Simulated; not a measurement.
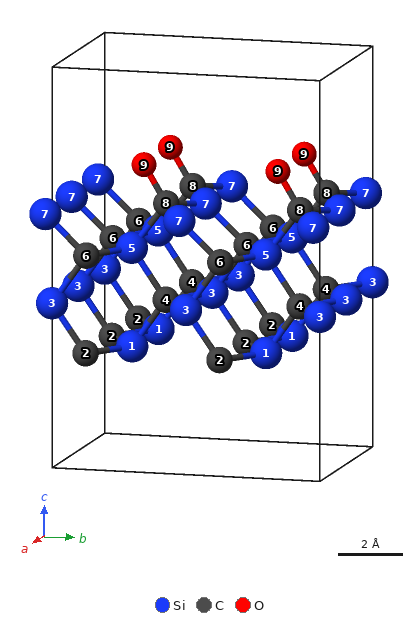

Figure 1. The structure as given in the input (ball-and-stick view of the 2 × 2 repeat of the cell, with the vacuum cut short, seen slightly off an axis; atoms are numbered from 1 in the order of the input). An atom can appear more than once, as a periodic image.

**Run report: Si$_{4}$C$_{4}$O, geometry relaxation (part 1 of 4)**

The run: geometry relaxation of Si$_{4}$C$_{4}$O (slab, 9 atoms in the cell). Method and program: DFT PBE, scalar-relativistic, plane waves, PAW, PAW set soft_1, spin-polarised.

The structure derives from an entry of the Crystallography Open Database. The input holds or restrains some coordinates. Forces given for the steps count only the free coordinates. Figures and captions count atoms from 1; the log counts them from 0 in places.

## Input file
```yaml
crystal:
  lattice:
    - [3.0967389898, 0.0, 0.0]
    - [0.0, 4.3794502785, 0.0]
    - [0.0, 0.0, 20.1332077354]
  atoms:
    - { symbol: Si, position: [0.5, 0.5, 0.1986767361] }
    - { symbol: C, position: [0.0, 0.25, 0.1986767361] }
    - { symbol: Si, position: [0.0, 0.0, 0.2755829855] }
    - { symbol: C, position: [0.5, 0.75, 0.2755829855] }
    - { symbol: Si, position: [0.5, 0.4971399429, 0.3554907314] }
    - { symbol: C, position: [0.0, 0.2559422922, 0.3541649494] }
    - { symbol: Si, position: [0.0, 0.9498901297, 0.4168952609] }
    - { symbol: C, position: [0.5, 0.7547377184, 0.4288043837] }
    - { symbol: O, position: [0.5, 1.5880710517, 0.4887719234], spin: 2.0 }
basis:
  ecutwfc: 420
kpoints:
  mp_grid: { grid: [9, 6, 1] }
hamiltonian:
  xc: pbe
  pseudopotentials: { kind: paw, paw: { folder: soft_1 } }
scf:
  occupations: { method: gaussian, width: 0.05 }
output:
  forces: true
  eigenvalues: true
  populations: true
magnetization:
  spin_polarized: true
relax:
  adjacent_minimum: "off"
  f_tol: 0.025
  max_steps: 16
  constraints: [{ sites: [0, 1, 2, 3, 4, 5, 6, 7] }, { sites: [8], fix: xy }]
efield:
  axis: 3
  dipole_correction: true
  ramp_width: 0.04
```

Run on 2 threads of Arm Neoverse V1, 24 GiB of memory available, shared host.

Run as:
```bash
dft run input.yaml --threads 2 --pin off --max-ram 6144MiB --backend cpu --events-out ev --progress --plain --runs-dir out
```

## Output
```
Engine: dft, aarch64-unknown-linux-gnu
Pseudopotentials: kind: paw
Pseudopotential: Si, paw, valence charge 4, recommended cutoff 420 eV (normal), [file]
Pseudopotential: C, paw, valence charge 4, recommended cutoff 420 eV (normal), [file]
Pseudopotential: O, paw, valence charge 6, recommended cutoff 420 eV (normal), [file]
Functional definition: PBE
  parameter kappa = 0.804
  parameter beta = 0.06672455060314922
  exchange = pbe_x(kappa = kappa, mu = beta*pi^2/3)
  correlation = pbe_c(beta = beta)
Crystal: 9 atoms, lattice volume = 273.047 Å³
Basis set: ecut = 420 eV, 5299 PW (Γ), exchange–correlation on 48×60×270 points (8 copies of the dense FFT grid, shifted against one another)
Bands: 29, of which v1, the nominal top of the filled ones, is band 19 counted from 1 (18 counted from 0)
Symmetry: 2 space group operations
k-points: 20 of 54 (time reversal used)
Non-local potential: Si, projectors of the file, l = 0: 2, l = 1: 2, l = 2: 1
Non-local potential: C, projectors of the file, l = 0: 2, l = 1: 2, l = 2: 1
Non-local potential: O, projectors of the file, l = 0: 2, l = 1: 2, l = 2: 1
PAW form: soft (Blöchl's): semilocal exchange-correlation on the pseudo side does not see the compensation charge
PAW one-centre angular grid: Si, 110 points (default); XC on 64 Gauss nodes
PAW one-centre angular grid: C, 110 points (default); XC on 64 Gauss nodes
PAW one-centre angular grid: O, 110 points (default); XC on 64 Gauss nodes
Initial density: superposition of atomic densities (neutral atoms: chi_scale 0, normalization atom)
Starting moments: Σ|m| = 2 μB on 1 of 9 sites
Initial wavefunctions: pseudopotential atomic-orbital guess
Functional: x = pbe(κ = 0.804, μ = 0.2195149727645171), c = pbe(β = 0.06672455060314922)
```

Timing: the PBE relaxation behind this (9 atoms in its input) took 3.4 min on 2 threads of Arm Neoverse V1. The machine was shared with other jobs. The program was a development build.
